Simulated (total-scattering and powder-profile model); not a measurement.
# Sr₃Sc₂Cu₂S₂O₅: how vibrations blur the distances

Sr₃Sc₂Cu₂S₂O₅ in the tetragonal space group I4/mmm, with a = 4.076 Å and c = 25.985 Å. G(r) was computed for neutrons from the same positions with three strengths of thermal motion, and cut at Q = 25 Å⁻¹.

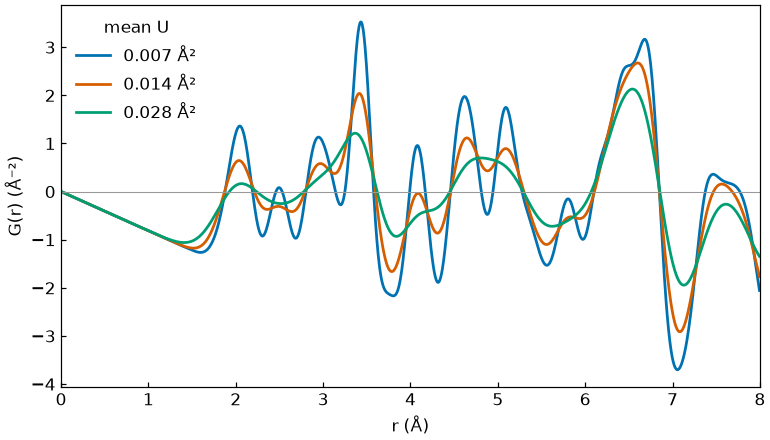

The highest peak shown, at 3.43 Å, sinks from 3.5 to 1.2 Å⁻² as the mean square displacement of the atoms (along one direction) goes from 0.007 to 0.028 Å². A pair's distance spreads by the displacements of both atoms, so its peak has the variance Uᵢ + Uⱼ; the number of pairs, and with it the area, stays. In this model the atoms move independently. Real neighbours move partly together, which keeps the first peaks sharper.
